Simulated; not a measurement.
# Liquid 72SiO2-16K2O-12SrO (mol %) at 1500 K (92 atoms): cost and accuracy of settings

Aim: see how far forces, energy, pressure and gap of liquid 72SiO2-16K2O-12SrO (mol %) at 1500 K (92 atoms) move when the settings change, and what each change costs. A setting counts as converged where the r.m.s. difference of forces stays under 1 % of the r.m.s. force.

Program: an electronic-structure code. Level of theory: Kohn-Sham DFT, PBE, PAW (set soft_2), plane waves. Results are calculated unless marked as measured.

### 1. Starting point

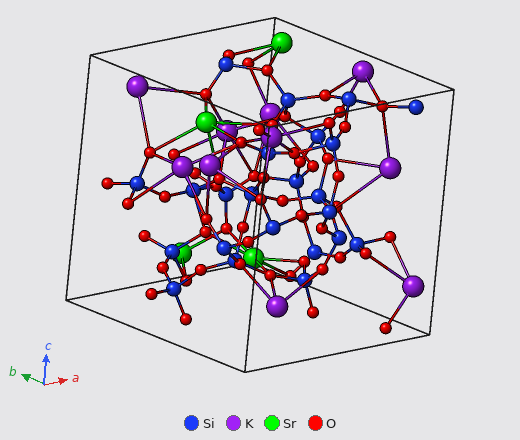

The starting structure, seen slightly off an axis (silicon blue, potassium purple, strontium green, oxygen red). Some periodic images of atoms are drawn too.

The cell holds 92 atoms: 23 Si, 10 K, 4 Sr and 55 O. Its edges and angles: a = 11.292 Å, b = 11.292 Å, c = 11.292 Å, α = 90.0°, β = 90.0°, γ = 90.0°. 92 atoms (23 Si, 10 K, 4 Sr, 55 O) placed at random at 2.62 g/cm³, melted at 4000 K for 10 ps at fixed volume with the Morse and Coulomb pair potential with partial charges (Pedone, Malavasi, Menziani, Cormack and Segre, J. Phys. Chem. B 110, 11780 (2006)). Snapshot at the end of a hold of 10 ps at 1500 K and fixed volume.

Before any run, some limits are plain. The network of bonds at the start is that of the classical potential that made the cell, and needn't be the one that DFT or experiment would give. Only the Γ point is sampled, in a cell whose shortest periodic width is 11 Å.

### 2. Plane-wave single point

The first run fixes the reference, at a cutoff of 420 eV.

input.yaml

```yaml
crystal:
  lattice:
    - [11.2919, 0.0, 0.0]
    - [0.0, 11.2919, 0.0]
    - [0.0, 0.0, 11.2919]
  atoms:
    - { symbol: Si, position: [0.86682, 0.06474, 0.92956] }
    - { symbol: Si, position: [0.61863, 0.5154, 0.8635] }
    - { symbol: Si, position: [0.68101, 0.24884, 0.93725] }
    - { symbol: Si, position: [0.38264, 0.36384, 0.72846] }
    - { symbol: Si, position: [0.68264, 0.36166, 0.5076] }
    - { symbol: Si, position: [0.30517, 0.40835, 0.28923] }
    - { symbol: Si, position: [0.16482, 0.58746, 0.14257] }
    - { symbol: Si, position: [0.85781, 0.30037, 0.30164] }
    - { symbol: Si, position: [0.88995, 0.5555, 0.1904] }
    - { symbol: Si, position: [0.80358, 0.51487, 0.68816] }
    - { symbol: Si, position: [0.12186, 0.04431, 0.55857] }
    - { symbol: Si, position: [0.47365, 0.10985, 0.82786] }
    - { symbol: Si, position: [0.12297, 0.79922, 0.5161] }
    - { symbol: Si, position: [0.57459, 0.28638, 0.20386] }
    - { symbol: Si, position: [0.34197, 0.78782, 0.20813] }
    - { symbol: Si, position: [0.45103, 0.49791, 0.51244] }
    - { symbol: Si, position: [0.66658, 0.8457, 0.37564] }
    - { symbol: Si, position: [0.5806, 0.12958, 0.42158] }
    - { symbol: Si, position: [0.51056, 0.76266, 0.95389] }
    - { symbol: Si, position: [0.87514, 0.67649, 0.44711] }
    - { symbol: Si, position: [0.38957, 0.00962, 0.59162] }
    - { symbol: Si, position: [0.4015, 0.76487, 0.4563] }
    - { symbol: Si, position: [0.10218, 0.2773, 0.40964] }
    - { symbol: K, position: [0.03676, 0.33345, 0.74081] }
    - { symbol: K, position: [0.29154, 0.1449, 0.18168] }
    - { symbol: K, position: [0.19212, 0.91695, 0.8661] }
    - { symbol: K, position: [0.59335, 0.80204, 0.65753] }
    - { symbol: K, position: [0.96881, 0.08392, 0.17796] }
    - { symbol: K, position: [0.8895, 0.86468, 0.66423] }
    - { symbol: K, position: [0.92247, 0.42376, 0.96107] }
    - { symbol: K, position: [0.10776, 0.54944, 0.65919] }
    - { symbol: K, position: [0.19362, 0.16975, 0.879] }
    - { symbol: K, position: [0.85892, 0.16372, 0.65342] }
    - { symbol: Sr, position: [0.29131, 0.62374, 0.79226] }
    - { symbol: Sr, position: [0.57706, 0.5753, 0.2083] }
    - { symbol: Sr, position: [0.58246, 0.97259, 0.11166] }
    - { symbol: Sr, position: [0.81407, 0.7695, 0.9933] }
    - { symbol: O, position: [0.7687, 0.80366, 0.44684] }
    - { symbol: O, position: [0.54921, 0.78937, 0.44462] }
    - { symbol: O, position: [0.79566, 0.04083, 0.0466] }
    - { symbol: O, position: [0.36734, 0.44531, 0.40447] }
    - { symbol: O, position: [0.43408, 0.77999, 0.83863] }
    - { symbol: O, position: [0.21175, 0.28925, 0.32423] }
    - { symbol: O, position: [0.55967, 0.18262, 0.28103] }
    - { symbol: O, position: [0.32691, 0.92982, 0.23278] }
    - { symbol: O, position: [0.78885, 0.18174, 0.31127] }
    - { symbol: O, position: [0.61788, 0.26711, 0.07193] }
    - { symbol: O, position: [0.26011, 0.39546, 0.78132] }
    - { symbol: O, position: [0.39832, 0.23898, 0.76275] }
    - { symbol: O, position: [0.99638, 0.26099, 0.32274] }
    - { symbol: O, position: [0.82045, 0.20119, 0.90054] }
    - { symbol: O, position: [0.26163, 0.03449, 0.59048] }
    - { symbol: O, position: [0.40971, 0.63959, 0.53806] }
    - { symbol: O, position: [0.39546, 0.06387, 0.9375] }
    - { symbol: O, position: [0.2217, 0.71294, 0.18343] }
    - { symbol: O, position: [0.614, 0.85324, 0.94737] }
    - { symbol: O, position: [0.02045, 0.56315, 0.15096] }
    - { symbol: O, position: [0.4165, 0.69212, 0.30558] }
    - { symbol: O, position: [0.42672, 0.7798, 0.07948] }
    - { symbol: O, position: [0.48705, 0.45732, 0.79934] }
    - { symbol: O, position: [0.80109, 0.58677, 0.09792] }
    - { symbol: O, position: [0.5866, 0.61172, 0.96226] }
    - { symbol: O, position: [0.08997, 0.9269, 0.48432] }
    - { symbol: O, position: [0.88572, 0.41118, 0.21272] }
    - { symbol: O, position: [0.88199, 0.62856, 0.31521] }
    - { symbol: O, position: [0.66809, 0.39016, 0.23451] }
    - { symbol: O, position: [0.00694, 0.05923, 0.96943] }
    - { symbol: O, position: [0.13374, 0.75761, 0.653] }
    - { symbol: O, position: [0.41206, 0.40442, 0.61201] }
    - { symbol: O, position: [0.66658, 0.82503, 0.2417] }
    - { symbol: O, position: [0.25384, 0.77106, 0.45101] }
    - { symbol: O, position: [0.45908, 0.10967, 0.48478] }
    - { symbol: O, position: [0.5857, 0.16286, 0.86331] }
    - { symbol: O, position: [0.44845, 0.35139, 0.22402] }
    - { symbol: O, position: [0.58651, 0.45973, 0.47506] }
    - { symbol: O, position: [0.10482, 0.39064, 0.49405] }
    - { symbol: O, position: [0.80772, 0.3813, 0.44006] }
    - { symbol: O, position: [0.45388, 0.04309, 0.71767] }
    [... 8 atom lines left out ...]
    - { symbol: O, position: [0.74499, 0.39313, 0.64235] }
    - { symbol: O, position: [0.63442, 0.23988, 0.4904] }
    - { symbol: O, position: [0.804, 0.59912, 0.55978] }
    - { symbol: O, position: [0.68707, 0.38482, 0.91143] }
    - { symbol: O, position: [0.40212, 0.88818, 0.5653] }
    - { symbol: O, position: [0.63712, 0.99494, 0.42194] }
kpoints:
  mp_grid: { grid: [1, 1, 1] }
hamiltonian:
  xc: pbe
scf:
  occupations: { method: fixed }
output:
  forces: true
  stress: true
  populations: true
  dos:
    method: { smearing: { sigma: 0.08 } }
    de: 0.1
    projected: { site_lists: { K: [K], O: [O], Si: [Si], Sr: [Sr] } }
  eigenvalues: true
  write_density: true
  write_potential: true
  volumetric_format: npy
  elf: true
```

Started as:

```console
$ dft run input.yaml --threads 8 --pin off --max-ram 15872MiB --backend cpu --events-out ev --progress --plain --runs-dir out
```

Numbers of over 12 decimals in the logs are rounded to 6 here.

What it wrote:

```text
Engine: dft, aarch64-unknown-linux-gnu
Pseudopotentials: kind: paw
Pseudopotential: Si, paw, valence charge 4, recommended cutoff 420 eV (normal), Si.paw
Pseudopotential: K, paw, valence charge 9, recommended cutoff 420 eV (normal), K.paw
Pseudopotential: Sr, paw, valence charge 10, recommended cutoff 420 eV (normal), Sr.paw
Pseudopotential: O, paw, valence charge 6, recommended cutoff 420 eV (normal), O.paw
[... 5 lines on functional and potentials left out ...]
Crystal: 92 atoms, lattice volume = 1439.796 Å³
Basis set: ecut = 420 eV, 28257 PW (Γ), exchange–correlation on 160×160×160 points (8 copies of the dense FFT grid, shifted against one another)
Bands: 368, of which v1, the nominal top of the filled ones, is band 276 counted from 1 (275 counted from 0)
Symmetry: 1 space group operations
Space group: P1 (ITA 1), of the structure as read, at distance tolerance 1.1e-4 Å
k-points: 1
[... 9 lines on functional and potentials left out ...]
Initial density: superposition of atomic densities (neutral atoms: chi_scale 0, normalization atom), corrected by the library's trained network
Initial wavefunctions: pseudopotential atomic-orbital guess
Functional: x = pbe(κ = 0.804, μ = 0.219515), c = pbe(β = 0.066725)
SCF iter   1: F=—  HF=-75463.470098 eV  |F-HF|=—  |Δ(HF+E_count)|=         —  Δρ=2.89e-3  dr2=2.31e-1  ethr=1.77e-3  ⟨swp⟩=5.0  Hψ=1451  notcnv=0  defer=89
preconditioner: auto → Resta (q_TF=auto, 2.325 Å⁻¹)  ε∞=3.1  [insulator: Δε(μ)=2.094 eV  Ē_g=15.315 eV  n_scr=304 (ndim 8)  ℏωp=22.4 eV  f_vac=0.169  ε∞_Penn≈3.1]
SCF iter   2: F=—  HF=-75463.439606 eV  |F-HF|=—  |Δ(HF+E_count)|=   3.05e-2  Δρ=1.60e-3  dr2=5.78e-2  ethr=4.19e-5  ⟨swp⟩=3.0  Hψ=636  notcnv=0  defer=90
SCF iter   3: F=—  HF=-75463.433714 eV  |F-HF|=—  |Δ(HF+E_count)|=   5.89e-3  Δρ=8.20e-4  dr2=1.87e-2  ethr=1.05e-5  ⟨swp⟩=3.0  Hψ=496  notcnv=0  defer=90
SCF iter   4: F=—  HF=-75463.430815 eV  |F-HF|=—  |Δ(HF+E_count)|=   2.90e-3  Δρ=2.81e-4  dr2=1.52e-3  ethr=3.38e-6  ⟨swp⟩=3.0  Hψ=500  notcnv=0  defer=90
SCF iter   5: F=—  HF=-75463.431053 eV  |F-HF|=—  |Δ(HF+E_count)|=   2.38e-4  Δρ=1.70e-4  dr2=3.89e-4  ethr=2.75e-7  ⟨swp⟩=2.0  Hψ=648  notcnv=0  defer=90
SCF iter   6: F=—  HF=-75463.431111 eV  |F-HF|=—  |Δ(HF+E_count)|=   5.78e-5  Δρ=4.88e-5  dr2=3.88e-5  ethr=7.04e-8  ⟨swp⟩=2.0  Hψ=528  notcnv=0  defer=90
SCF iter   7: F=—  HF=-75463.428624 eV  |F-HF|=—  |Δ(HF+E_count)|=   2.49e-3  Δρ=2.81e-5  dr2=1.11e-5  ethr=7.03e-9  ⟨swp⟩=2.0  Hψ=555  notcnv=0  defer=90
SCF iter   8: F=—  HF=-75463.428629 eV  |F-HF|=—  |Δ(HF+E_count)|=   5.12e-6  Δρ=1.04e-5  dr2=1.79e-6  ethr=2.01e-9  ⟨swp⟩=2.0  Hψ=505  notcnv=0  defer=90
SCF iter   9: F=—  HF=-75463.428631 eV  |F-HF|=—  |Δ(HF+E_count)|=   1.73e-6  Δρ=4.49e-6  dr2=3.28e-7  ethr=3.24e-10  ⟨swp⟩=2.0  Hψ=500  notcnv=0  defer=90
SCF iter  10: F=—  HF=-75463.428631 eV  |F-HF|=—  |Δ(HF+E_count)|=   2.71e-7  Δρ=2.65e-6  dr2=1.02e-7  ethr=1.81e-11  ⟨swp⟩=26.0  Hψ=4073  notcnv=0
SCF iter  11: F=-75463.428631 eV  HF=-75463.428631 eV  |F-HF|=1.46e-8  |Δ(HF+E_count)|=   6.53e-8  Δρ=7.59e-7  dr2=1.14e-8  ethr=1.81e-11  ⟨swp⟩=12.0  Hψ=2709  notcnv=0
SCF 1 converged in 11 iterations: F = -75463.428631 eV  dr2 = 1.14e-8
  greatest PAW one-centre occupation: 0.988 electrons in one spin orbital (limit 2), on the K atom at site 30 (counted from 0), in its partial waves of l = 0
WARN: The input density's exchange-correlation potential varies sharply where the density is thin. Do not read a vacuum level from v_tot or v_xc, or from such a field of the output density. On a cell that repeats whose density bears no net charge and no dipole along the vacuum's axis use v_es (v_loc + v_h of the components); [...]
SCF converged after 11 iterations
Free energy (F): -75463.428631 eV
Harris-Foulkes:  -75463.428631 eV  (|F-HF|=1.46e-8)
Internal energy: -75463.428631 eV  (E = F + TS)
E sigma→0 (E₀):  -75463.428631 eV
Fermi energy:    4.884157 eV
--- Per-component energies (eV) ---
  E_band       = -3034.605492
  E_kinetic    = 14409.939927
  E_local      = -39691.649673  (includes V_loc(G=0)·N_el)
  E_nonlocal   = 4152.941881
  E_hartree    = 14633.552555
  E_xc         = -7439.706285
  E_vxc        = -8639.386713  (∫ρ·V_xc dr)
  E_paw        = -39138.326294  (= ΣΔE_a)
  E_vpaw       = -2533.693841  (= ΣTr[D̂ρ^β])
  E_aug_tail   = 0.139695  (compensation charges beyond the density's cutoff)
  E_ewald      = -22390.320437
  E_smearing   = -0.000000  (= −TS)
  E_closure    = 0.000000  (closes the sum)
  Σ components = -75463.428631   (vs F -75463.428631, Δ=0.00e0)
--- Forces (eV/Å), atoms counted from 1 ---
  atom   1  Si     3.69414446     5.94119950     9.32139966
  atom   2  Si    -3.49177297    -3.77954320    -1.50390948
  atom   3  Si    -0.71465638    -2.58171437     1.91881653
  atom   4  Si    -0.30528096     1.88374960     9.07924977
  atom   5  Si     5.51216241     4.75838427    -0.43299947
  atom   6  Si     0.28717142    -4.46851416     0.00627978
  atom   7  Si    -0.86621056     0.84678863     0.90131270
  atom   8  Si    -1.61672372     2.55609137     3.40711026
  atom   9  Si     0.96273618    -3.89943732     5.25288514
  atom  10  Si    -3.14101845     2.58357653    -2.78421476
  atom  11  Si     3.31293814     0.08815686    -2.29448311
  atom  12  Si    -8.90678472     2.56936462     3.21203232
  atom  13  Si     2.66696775    -4.70316093     0.93030838
  atom  14  Si     2.91842829     7.48750774    -1.86819988
[...]
atom  91  O      2.27822103   -12.96132190    -3.38675864
  atom  92  O      1.35414254    -0.54516114    -0.76185224
  max |Σ_I F_I| component: 3.45e-5 eV/Å
--- Stress (GPa, compression-positive) ---
        6.427998       0.868144       2.409660
        0.868145       7.178510       1.451516
        2.409663       1.451516       9.449797
  P = ⅓ Tr σ = 7.6854 GPa (76.854 kbar)
--- Band table (eV) ---
  k-point 0: bands = ["-30.9956", "-30.5626", "-29.5485", "-29.0747", [... 352 levels ...], "12.3709", "12.4066", "12.4904", "12.5128", "12.5451", "12.5774", "12.6071", "12.6369", "12.6555", "12.7287", "12.7437", "12.7954"]
--- Löwdin populations: 92 sites ---
  site symbol       q [e]
     0     Si      2.4190
     1     Si      2.3318
     2     Si      2.2629
[...]
91      O      6.8158
  spilling = 0.012401 (of n_electrons = 552.000000)
```

It took 15 s on 8 threads of Arm Neoverse V2, shared host; peak memory 1.8 GiB; 1.9 min of CPU time.

In the SCF lines HF is the Harris–Foulkes energy and dr2 the Hartree energy of the density residual, in eV; the loop may stop once dr2 is under the threshold and the program's other checks hold. Hψ counts applications of the Hamiltonian.

The program notes that the exchange-correlation potential is rough where the density is thin.

The run gave:

* free energy: -75463.4286 eV
* free energy per atom: -820.2547 eV/atom
* SCF cycles: 11
* pressure: 7.685 GPa
* r.m.s. force component: 2.96 eV/Å
* longest force: 14.53 eV/Å
* Fermi energy: 4.884 eV
* gap (highest filled to lowest empty level): 1.71 eV
* spilling of the projection: 0.0124

The r.m.s. force component of 3.0 eV/Å and the pressure of 7.7 GPa set the scale for the differences below.

### 3. Support functions low

With localised support functions most steps grow linearly with size, though the diagonalisation grows faster unless the density matrix is cut; this run measures error and cost at this size.

This step: Kohn-Sham DFT, PBE, PAW (set soft_2), localised support functions (low).

input.yaml, the sections that differ from step 2:

```yaml
scf:
  occupations: { method: fixed }
  eigensolver: { kind: { support_functions: { accuracy: low } } }
  max_iter: 150
output:
  forces: true
  stress: true
  populations: true
  dos:
    method: { smearing: { sigma: 0.15 } }
    de: 0.1
    projected: { site_lists: { K: [K], O: [O], Si: [Si], Sr: [Sr] } }
  eigenvalues: true
# crystal, kpoints, hamiltonian: as in step 2
```

What it wrote:

```text
Warning: scf.eigensolver.kind.support_functions: disabling space-group detection — the functions' gradient is summed over unrotated k-points, so no spatial operation reduces the k-mesh or symmetrises the density; time reversal is kept, so that k and −k are solved as one point where they differ and the mesh holds both, and exact exchange and, on two spinor components, a DFT+U term hold to it where the run has them: [...]
settings of this run that can trade accuracy for cost: scf.eigensolver.kind.support_functions; scf.eigensolver.kind.support_functions.accuracy: low [...]
[...]
Crystal: 92 atoms, lattice volume = 1439.796 Å³
Basis set: ecut = 420 eV, 28257 PW (Γ), exchange–correlation on 180×180×180 points (8 copies of the dense FFT grid, shifted against one another)
Bands: 332, of which v1, the nominal top of the filled ones, is band 276 counted from 1 (275 counted from 0)
Symmetry: 1 space group operations
k-points: 1
[...]
SCF iter   1: F=—  HF=-75450.171187 eV  |F-HF|=—  |Δ(HF+E_count)|=         —  Δρ=9.35e-2  dr2=1.47e2  ethr=1.00e-1
[...]
SCF iter  13: F=—  HF=-75463.787518 eV  |F-HF|=—  |Δ(HF+E_count)|=   2.39e-3  Δρ=3.76e-5  dr2=2.16e-5  ethr=1.83e-8  κ⁻¹=4.7e-5(r=7)
SCF iter  14: F=-75463.789513 eV  HF=-75463.789513 eV  |F-HF|=2.92e-7  |Δ(HF+E_count)|=   2.00e-3  Δρ=1.40e-5  dr2=3.82e-6  ethr=3.91e-9
SCF 1 converged in 14 iterations: F = -75463.823293 eV  dr2 = 3.82e-6
[...]
output.dos: on the support functions the solved levels are converged up to 5.446 eV from the Fermi level, so that the curves end at 4.568 eV, below the run's highest bands: a larger scf.n_extra_bands or scf.max_iter (beside forces or a stress its default or more) can extend them
SCF converged after 14 iterations
Stability not checked: this state was not tested for a lower state beside it, because the mixer in use, unlike msr1, does not test its closes by its own steps (another_mixer; see scf.mixing.algorithm and scf.lower_state_search)
Free energy (F): -75463.823293 eV
[...]
Internal energy: -75463.823293 eV  (E = F + TS)
E sigma→0 (E₀):  -75463.823293 eV
Fermi energy:    4.884851 eV
[...]
Σ components = -75463.823293   (vs F -75463.823293, Δ=0.00e0)
--- Forces (eV/Å), atoms counted from 1 ---
  atom   1  Si     3.69395517     5.93860766     9.31902522
  atom   2  Si    -3.49155445    -3.77901279    -1.50362222
  atom   3  Si    -0.71427184    -2.58214015     1.91998560
  atom   4  Si    -0.30441026     1.88447244     9.07801986
[...]
atom  92  O      1.35444789    -0.54620084    -0.76203889
  max |Σ_I F_I| component: 3.33e-3 eV/Å
--- Stress (GPa, compression-positive) ---
        6.431108       0.867615       2.409999
        0.867616       7.180080       1.450550
        2.410002       1.450551       9.452127
  P = ⅓ Tr σ = 7.6878 GPa (76.878 kbar)
--- Band table (eV) ---
[...]
--- Löwdin populations: 92 sites ---
  site symbol       q [e]
     0     Si      2.4195
     1     Si      2.3324
     2     Si      2.2634
[...]
91      O      6.8152
  spilling = 0.012433 (of n_electrons = 552.000000)
[...]
```

The job ended after 1.8 min (8 threads; peak memory 4.1 GiB).

The program notes that the band table was not solved further than the SCF left it and it switched symmetry off.

Keys that differ from the reference: support_functions.accuracy = "low" and scf.max_iter = 150.

Forces differ from the reference by 0.83 meV/Å r.m.s., 0.028 % of their size, well within a tolerance of 1 %; the energy by -4.3 meV/atom. It took 1.8 min and 14 cycles; the reference's time can't be set against it, since the two runs asked for unlike analyses.

### 4. Cutoff 500 eV

The basis is enlarged, to see how much basis error the reference still holds. It goes from 420 to 500 eV.

This step: Kohn-Sham DFT, PBE, PAW (set soft_2), plane waves.

input.yaml, the sections that differ from step 3:

```yaml
scf:
  occupations: { method: fixed }
output:
  forces: true
  stress: true
  populations: true
  dos:
    method: { smearing: { sigma: 0.1 } }
    de: 0.1
    projected: { site_lists: { K: [K], O: [O], Si: [Si], Sr: [Sr] } }
  eigenvalues: true
basis:
  ecutwfc: "500 eV"
# crystal, kpoints, hamiltonian: as in step 3
```

What it wrote:

```text
[...]
Crystal: 92 atoms, lattice volume = 1439.796 Å³
Basis set: ecut = 500 eV, 36377 PW (Γ), exchange–correlation on 180×180×180 points (8 copies of the dense FFT grid, shifted against one another)
Bands: 368, of which v1, the nominal top of the filled ones, is band 276 counted from 1 (275 counted from 0)
Symmetry: 1 space group operations
[...]
k-points: 1
[...]
SCF iter   1: F=—  HF=-75463.724394 eV  |F-HF|=—  |Δ(HF+E_count)|=         —  Δρ=2.98e-3  dr2=2.32e-1  ethr=1.77e-3  ⟨swp⟩=5.0  Hψ=1451  notcnv=0  defer=89
[...]
SCF iter  10: F=—  HF=-75463.686636 eV  |F-HF|=—  |Δ(HF+E_count)|=   2.75e-7  Δρ=2.63e-6  dr2=1.01e-7  ethr=1.81e-11  ⟨swp⟩=21.0  Hψ=2782  notcnv=0
SCF iter  11: F=-75463.686636 eV  HF=-75463.686636 eV  |F-HF|=1.45e-8  |Δ(HF+E_count)|=   7.08e-8  Δρ=7.82e-7  dr2=1.18e-8  ethr=1.81e-11  ⟨swp⟩=5.0  Hψ=1156  notcnv=0
SCF 1 converged in 11 iterations: F = -75463.686636 eV  dr2 = 1.18e-8
[...]
SCF converged after 11 iterations
Free energy (F): -75463.686636 eV
[...]
Internal energy: -75463.686636 eV  (E = F + TS)
E sigma→0 (E₀):  -75463.686636 eV
Fermi energy:    4.884284 eV
[...]
Σ components = -75463.686636   (vs F -75463.686636, Δ=0.00e0)
--- Forces (eV/Å), atoms counted from 1 ---
  atom   1  Si     3.69402561     5.94124538     9.32141637
  atom   2  Si    -3.49178809    -3.77992349    -1.50378090
  atom   3  Si    -0.71431536    -2.58196914     1.91863705
  atom   4  Si    -0.30512199     1.88383727     9.07922248
[...]
atom  92  O      1.35482297    -0.54662078    -0.76151090
  max |Σ_I F_I| component: 3.66e-5 eV/Å
--- Stress (GPa, compression-positive) ---
        6.436688       0.867864       2.409397
        0.867865       7.187538       1.450770
        2.409399       1.450770       9.457466
  P = ⅓ Tr σ = 7.6939 GPa (76.939 kbar)
--- Band table (eV) ---
[...]
--- Löwdin populations: 92 sites ---
  site symbol       q [e]
     0     Si      2.4198
     1     Si      2.3327
     2     Si      2.2638
[...]
91      O      6.8149
  spilling = 0.012454 (of n_electrons = 552.000000)
```

Elapsed: 16 s, on 8 threads; peak memory 2.3 GiB; 2 min of CPU time.

Forces differ from the reference by 0.74 meV/Å r.m.s., 0.025 % of their size, well within a tolerance of 1 %; the energy by -2.8 meV/atom.

(Part 1 of 2 ends here.)

[Logs are printed without paths, hosts, clocks, repeated set-up lines and the standing remarks that a program may print on its own settings, such as how far it seeks lower states.]

[Hosts, paths, dates, database ids (printed as entryN), source tags and the programs' standing remarks are cut or masked in the printed files.]
